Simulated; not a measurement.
# Which transitions make the dielectric constant of MgTe?

MgTe, hexagonal, space group P6₃mc (No. 186); a = 4.520 Å and c = 7.330 Å. The program computed the response with PBE and spin–orbit coupling, for independent particles, on a mesh of 9 × 9 × 4 k-points, with Gaussian lines of 0.17 eV full width. The field points along the optic axis.

By the Kramers–Kronig relation, ε₂ at all energies fixes ε₁ at zero, which with the ions held still is ε∞.

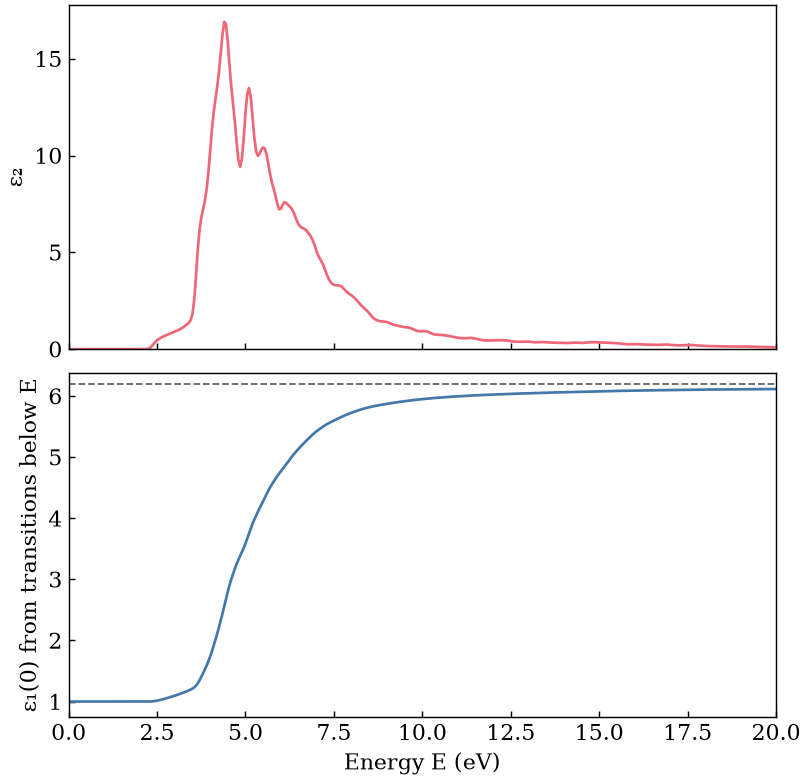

The lower curve adds up the transitions by ε₁(0) = 1 + (2/π) ∫ ε₂(E)/E dE, from zero to the energy on the axis. The dashed line marks where the run's own curve of ε₁ starts, 6.21. Half of what exceeds 1 is reached at 5.0 eV; transitions above 8 eV add 0.48. The integral ends at 6.11, so a small part comes from transitions beyond the plot. Weighted with E instead of 1/E, the same integral counts electrons: up to 20 eV it comes to 8.1 electrons for each MgTe.

Without local fields ε∞ as a rule comes out larger than with them. Excitons are missing, so measured absorption is stronger near its onset. Since PBE tends to underestimate gaps, a measured ε∞ is probably lower.

Cost of the run (SCF and optical response, PBE, spin-orbit, MgTe, 4 atoms, k-mesh 6×6×3, cutoff 420 eV, dense mesh 9×9×4): 13 min of wall time on 4 threads of AMD EPYC 7R13 (Zen 3), shared host.
